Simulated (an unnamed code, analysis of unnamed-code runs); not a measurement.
# A hop of H in Ge3N4 (P6_3/m), charge +1, part 2 of 2

Aim: the barrier of one jump in Ge3N4 (P6_3/m) at charge +1: H turning about N. The model is a cell of 56 host atoms with 1 H put in; H is the atom that moves.

unnamed code; plane-wave PAW DFT, PBEsol; relaxation of all atoms of a defect supercell at fixed charge in a uniform background; PAW set soft_1.

So far: The starting structure; Relaxation of the start point, charge +1.

**2. Relaxation of the start point, charge +1 (continued)**

The steps of the relaxation:

| step | energy less that of the first step (eV) | largest force component (eV/Å) |
| --- | --- | --- |
| 1 | 0.0000 | 18.8786 |
| 2 | -3.0157 | 8.5245 |
| 3 | -4.3536 | 2.2072 |
| 4 | -4.7159 | 1.2797 |
| 5 | -5.0392 | 1.6151 |
| 6 | -5.3542 | 2.3559 |
| 7 | -5.7437 | 2.4714 |
| 8 | -6.1704 | 2.1342 |
| 9 | -6.5496 | 1.6061 |
| 10 | -6.8604 | 1.2728 |
| 11 | -7.0764 | 0.5982 |
| 12 | -7.1635 | 0.1852 |
| 13 | -7.1524 | 0.3313 |
| 14 | -7.1703 | 0.0744 |
| 15 | -7.1703 | 0.1030 |
| 16 | -7.1705 | 0.0317 |
| 17 | -7.1705 | 0.0020 |

Relaxation steps 13, 15 were tried and not accepted.

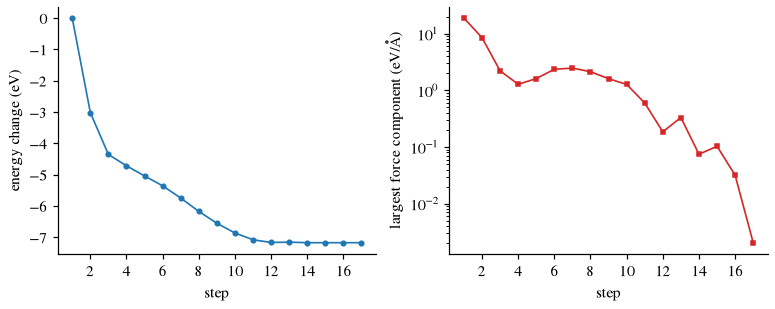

Energy and largest force along the relaxation.

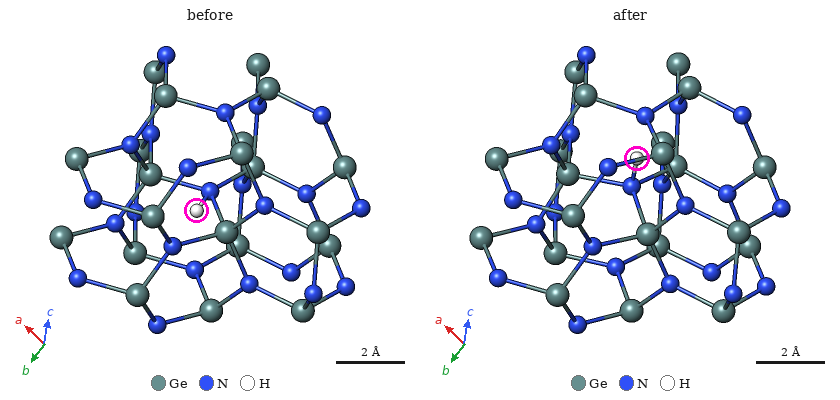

Before and after: the atoms that start within 5 Å of the centre. H57, which moves most, is ringed if it is among them.

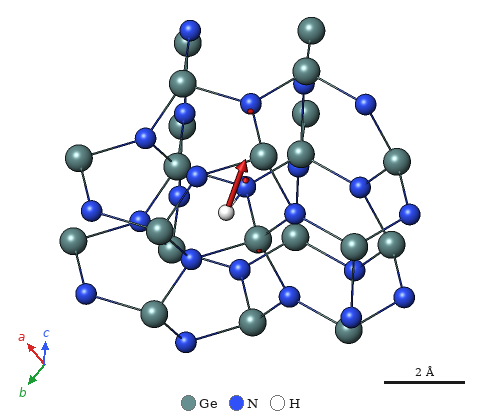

Displacements in the relaxation from the typed sites near the centre, scaled, the mean shift taken out; the longest in the cell stands for 1.62 Å.

The atoms that moved most (Å, from the sites as typed, ahead of the random displacement, the mean shift of all atoms taken out):

| atom | dx | dy | dz | length |
| --- | --- | --- | --- | --- |
| H57 | 0.512 | -0.881 | 1.262 | 1.622 |
| N36 | -0.011 | 0.008 | 0.172 | 0.173 |
| N50 | -0.012 | 0.007 | -0.155 | 0.155 |
| Ge34 | -0.094 | 0.045 | -0.036 | 0.110 |
| Ge30 | 0.056 | 0.069 | -0.038 | 0.096 |
| Ge31 | 0.003 | -0.079 | -0.036 | 0.087 |
| N22 | -0.010 | 0.010 | 0.084 | 0.085 |
| N23 | -0.044 | 0.022 | -0.037 | 0.062 |

Neighbours of H57 at the end:

| atom | distance (Å) |
| --- | --- |
| N36 | 1.089 |
| N50 | 1.668 |
| Ge31 | 2.320 |
| Ge30 | 2.322 |
| Ge34 | 2.323 |
| Ge45 | 2.596 |
| Ge44 | 2.596 |
| Ge48 | 2.598 |
| N37 | 2.614 |
| N42 | 2.623 |
| N40 | 2.625 |

Numbers from this step:

| Property | Result |
| --- | --- |
| free energy | -114230.1758 eV |
| r.m.s. move of the farther half of the atoms | 0.01582 Å |
| largest move from the ideal geometry of this structure, a common shift of the far atoms taken out | 1.653 Å |

The relaxation gained 7.171 eV and ended with a largest force component of 0.0020 eV/Å.

**3. Relaxation of the end point, charge +1**

The end point is relaxed in the same cell and settings, so that the two energies compare. Atoms more than 3.2 Å from the middle of the hop start where the first relaxation left them, the nearer ones on or close to their ideal places, with small random displacements.

qp1.end/input.yaml reads:

```yaml
crystal:
  lattice:
    - [8.05725114, -3.0e-08, 0.0]
    - [-4.02862554, 6.97778418, 0.0]
    - [0.0, 0.0, 12.33860571]
  atoms:
    - { symbol: Ge, position: [0.83080299, 0.2376464, 0.1871947] }
    - { symbol: Ge, position: [0.59301332, 0.83021366, 0.06269293] }
    - { symbol: Ge, position: [0.23685081, 0.40576147, 0.06272952] }
    - { symbol: Ge, position: [0.76322582, 0.59353408, 0.18718431] }
    - { symbol: Ge, position: [0.4074448, 0.16981192, 0.1872147] }
    - { symbol: Ge, position: [0.16890511, 0.76202177, 0.06273332] }
    - { symbol: "N", position: [0.6673495, 0.33405973, 0.18796833] }
    - { symbol: "N", position: [0.33273159, 0.6656143, 0.06067068] }
    - { symbol: "N", position: [0.66519152, 0.97367318, 0.18744105] }
    - { symbol: "N", position: [0.6973449, 0.67170136, 0.06258497] }
    - { symbol: "N", position: [0.97460877, 0.30320405, 0.06255084] }
    - { symbol: "N", position: [0.02560442, 0.69211206, 0.18752484] }
    - { symbol: "N", position: [0.33071803, 0.02580897, 0.06261451] }
    - { symbol: "N", position: [0.30726011, 0.3326393, 0.18753706] }
    - { symbol: Ge, position: [0.83142765, 0.23939371, 0.43649806] }
    - { symbol: Ge, position: [0.59297488, 0.82999225, 0.31167947] }
    - { symbol: Ge, position: [0.23664368, 0.40583478, 0.31179622] }
    - { symbol: Ge, position: [0.76126421, 0.59248244, 0.43646308] }
    - { symbol: Ge, position: [0.40841423, 0.16890907, 0.43649714] }
    - { symbol: Ge, position: [0.16919455, 0.76222188, 0.31180834] }
    - { symbol: "N", position: [0.66724295, 0.33403608, 0.43828013] }
    - { symbol: "N", position: [0.33333333, 0.66666667, 0.3125] }
    - { symbol: "N", position: [0.66561542, 0.97485127, 0.43651033] }
    - { symbol: "N", position: [0.69735161, 0.67173169, 0.31218002] }
    - { symbol: "N", position: [0.97461544, 0.3032659, 0.31229893] }
    - { symbol: "N", position: [0.02579805, 0.69541739, 0.4375] }
    - { symbol: "N", position: [0.33078685, 0.02577825, 0.31219507] }
    - { symbol: "N", position: [0.30765813, 0.33185302, 0.43673298] }
    - { symbol: Ge, position: [0.83159922, 0.23930708, 0.68802633] }
    - { symbol: Ge, position: [0.5934003, 0.83056246, 0.5625] }
    - { symbol: Ge, position: [0.23716216, 0.4065997, 0.5625] }
    - { symbol: Ge, position: [0.76087135, 0.5927019, 0.68802597] }
    - { symbol: Ge, position: [0.40815088, 0.16823303, 0.6880692] }
    - { symbol: Ge, position: [0.16943754, 0.76283784, 0.5625] }
    - { symbol: "N", position: [0.66717747, 0.33396365, 0.68681792] }
    - { symbol: "N", position: [0.33333333, 0.66666667, 0.5625] }
    - { symbol: "N", position: [0.66744707, 0.97482186, 0.6876386] }
    - { symbol: "N", position: [0.69770764, 0.67148531, 0.56205071] }
    - { symbol: "N", position: [0.97420195, 0.30458261, 0.5625] }
    - { symbol: "N", position: [0.02579805, 0.69541739, 0.6875] }
    - { symbol: "N", position: [0.33038066, 0.02579805, 0.5625] }
    - { symbol: "N", position: [0.304588, 0.32827859, 0.68770574] }
    - { symbol: Ge, position: [0.8312573, 0.23854781, 0.93796528] }
    - { symbol: Ge, position: [0.59593618, 0.832488, 0.81360815] }
    - { symbol: Ge, position: [0.23567908, 0.40207551, 0.81361812] }
    - { symbol: Ge, position: [0.76206569, 0.59307646, 0.93797718] }
    - { symbol: Ge, position: [0.40777927, 0.16910184, 0.93801245] }
    - { symbol: Ge, position: [0.16627696, 0.76277225, 0.81363463] }
    - { symbol: "N", position: [0.66725164, 0.33401074, 0.93678028] }
    - { symbol: "N", position: [0.33333333, 0.66666667, 0.8125] }
    - { symbol: "N", position: [0.66597627, 0.97436579, 0.93787099] }
    - { symbol: "N", position: [0.69563122, 0.67053479, 0.8127562] }
    - { symbol: "N", position: [0.97463081, 0.30432338, 0.81260526] }
    - { symbol: "N", position: [0.02468457, 0.69220062, 0.93787567] }
    - { symbol: "N", position: [0.33176425, 0.02526642, 0.8128256] }
    - { symbol: "N", position: [0.30690524, 0.33148322, 0.93785307] }
    - { symbol: H, position: [0.205925, 0.538211, 0.5625] }
total_charge: 1
basis:
  ecutwfc: 420
  xc_grid: 2
hamiltonian:
  xc: pbesol
  pseudopotentials: { kind: paw, paw: { folder: soft_1 }, xc_functional: pbe }
kpoints:
  mp_grid: { grid: [1, 1, 1], shift: [0.25, 0.25, 0.25] }
scf:
  occupations: { method: fixed }
  max_iter: 120
output:
  forces: true
relax:
  f_tol: 0.02
  max_steps: 70
  random_displacement: { amplitude: 0.01, seed: 2387 }
```

On the command line:

```console
> dft run input.yaml --threads 4 --pin off --max-ram 8478MiB --backend cpu --events-out ev --progress --plain --runs-dir out
```

Numbers of over 12 decimals in the logs are rounded to 6 here.

The program printed:

```text
[...]
Crystal: 57 atoms, lattice volume = 693.698 Å³
Basis set: ecut = 420 eV, 13655 PW (Γ), exchange–correlation on 108×108×180 points (8 copies of the dense FFT grid, shifted against one another)
Bands: 305, of which v1, the nominal top of the filled ones, is band 248 counted from 1 (247 counted from 0)
Symmetry: 1 space group operations
k-points: 1
[...]
SCF iter   1: F=—  HF=-114250.322783 eV  |F-HF|=—  |Δ(HF+E_count)|=         —  Δρ=1.19e-1  dr2=8.99e1  ethr=3.10e-3  ⟨swp⟩=5.0  Hψ=925  notcnv=0  defer=55
[...]
SCF iter  10: F=-114223.943286 eV  HF=-114223.943285 eV  |F-HF|=1.39e-6  |Δ(HF+E_count)|=   8.11e-6  Δρ=1.55e-5  dr2=1.82e-6  ethr=2.02e-9  ⟨swp⟩=4.0  Hψ=932  notcnv=0
SCF 1 converged in 10 iterations: F = -114223.943286 eV  dr2 = 1.82e-6
[...]
max |Σ_I F_I| component: 4.60e-5 eV/Å
--- Relaxed structure (18 steps of the walk, 18 accepted, 0 SCFs on fresh bases) ---
  F+E_penalty+E_count = -114230.17581234 eV   max|allowed force component| = 4.852e-3 eV/Å
  atoms:
    - { symbol: Ge, position: [0.828558, 0.235494, 0.185248] }
    - { symbol: Ge, position: [0.590775, 0.828070, 0.060741] }
    [... 23 atoms left out ...]
    - { symbol: N, position: [0.022071, 0.689237, 0.434736] }
    [... 3 atoms left out ...]
    - { symbol: Ge, position: [0.602933, 0.835766, 0.559448] }
    - { symbol: Ge, position: [0.229603, 0.390620, 0.559627] }
    [... 2 atoms left out ...]
    - { symbol: Ge, position: [0.158627, 0.764592, 0.559606] }
    [... 1 atom left out ...]
    - { symbol: N, position: [0.330240, 0.663124, 0.576468] }
    [... 2 atoms left out ...]
    - { symbol: N, position: [0.971247, 0.300328, 0.560335] }
    - { symbol: N, position: [0.021594, 0.692080, 0.685748] }
    - { symbol: N, position: [0.328710, 0.024256, 0.560113] }
    [... 8 atoms left out ...]
    - { symbol: N, position: [0.330085, 0.663048, 0.800045] }
    [... 6 atoms left out ...]
    - { symbol: H, position: [0.330417, 0.663217, 0.664760] }
[key lines of the parts left out:]
SCF converged after 3 iterations
Free energy (F): -114230.175812 eV
Fermi energy:    8.597641 eV
```

It took 2.2 min on 4 threads of Arm Neoverse V2, shared host; peak memory 1.3 GiB; 8.2 min of CPU time.

Step by step:

| step | energy less that of the first step (eV) | largest force component (eV/Å) |
| --- | --- | --- |
| 1 | 0.0000 | 13.7218 |
| 2 | -2.3756 | 6.0129 |
| 3 | -3.4690 | 1.7528 |
| 4 | -3.7157 | 0.4041 |
| 5 | -3.8669 | 0.6344 |
| 6 | -4.0383 | 1.1623 |
| 7 | -4.3287 | 1.6783 |
| 8 | -4.6874 | 1.7839 |
| 9 | -5.0902 | 1.5697 |
| 10 | -5.4931 | 1.0944 |
| 11 | -5.8174 | 0.9600 |
| 12 | -6.0831 | 0.6191 |
| 13 | -6.2200 | 0.1908 |
| 14 | -6.2288 | 0.1526 |
| 15 | -6.2321 | 0.0691 |
| 16 | -6.2325 | 0.0509 |
| 17 | -6.2325 | 0.0049 |
| 18 | -6.2325 | 0.0049 |

The atoms that moved most (Å, from the sites as typed, ahead of the random displacement):

| atom | dx | dy | dz | length |
| --- | --- | --- | --- | --- |
| H57 | 0.500 | 0.873 | 1.261 | 1.613 |
| N36 | -0.010 | -0.024 | 0.172 | 0.174 |
| N50 | -0.011 | -0.024 | -0.154 | 0.157 |
| Ge31 | 0.004 | -0.110 | -0.036 | 0.116 |
| Ge34 | -0.093 | 0.013 | -0.036 | 0.101 |
| N22 | -0.009 | -0.021 | 0.084 | 0.087 |
| Ge30 | 0.057 | 0.037 | -0.038 | 0.078 |
| N26 | -0.004 | -0.042 | -0.035 | 0.055 |

Neighbours of H57 at the end:

| atom | distance (Å) |
| --- | --- |
| N36 | 1.089 |
| N50 | 1.669 |
| Ge31 | 2.320 |
| Ge30 | 2.322 |
| Ge34 | 2.323 |
| Ge45 | 2.596 |
| Ge44 | 2.597 |
| Ge48 | 2.599 |
| N37 | 2.614 |
| N42 | 2.623 |
| N40 | 2.625 |

Read from the output:

```yaml
free_energy: -114230.1758 eV
r_m_s_move_of_the_farther_half_of_the_atoms: 0.01567 Å
largest_move_from_the_ideal_geometry_of_this_structure_a_common_shift_of_the_far_atoms_taken_out: 1.642 Å
```

The relaxation gained 6.233 eV and ended with a largest force component of 0.0049 eV/Å. The end lies within 1 meV of the start.

**4. No path, charge +1**

Analysis of the runs above: comparison of two relaxed ends, PBEsol; PAW set soft_1.

It gives:

```yaml
outcome: both ends relax to one structure
largest_difference: 6.36e-4 Å
energy_difference: 3.62e-6 eV
```

**5. Outcome**

* outcome: both ends relax to one structure

What this shows: Start and end relaxed into one structure, so no band was run. The largest move in the relaxations was 1.6 Å. This doesn't show that a second stable place is lacking: the end was set up from the relaxed start, and an atom can slide across on the way. What this leaves open: one k-point off the zone centre stands for the whole zone; periodic copies of the defect are only 8.1 Å apart.

[Logs are printed without paths, hosts, clocks, repeated set-up lines and the standing remarks that a program may print on its own settings, such as how far it seeks lower states.]

[Hosts, paths, dates, database ids (printed as entryN), source tags and the programs' standing remarks are cut or masked in the printed files.]
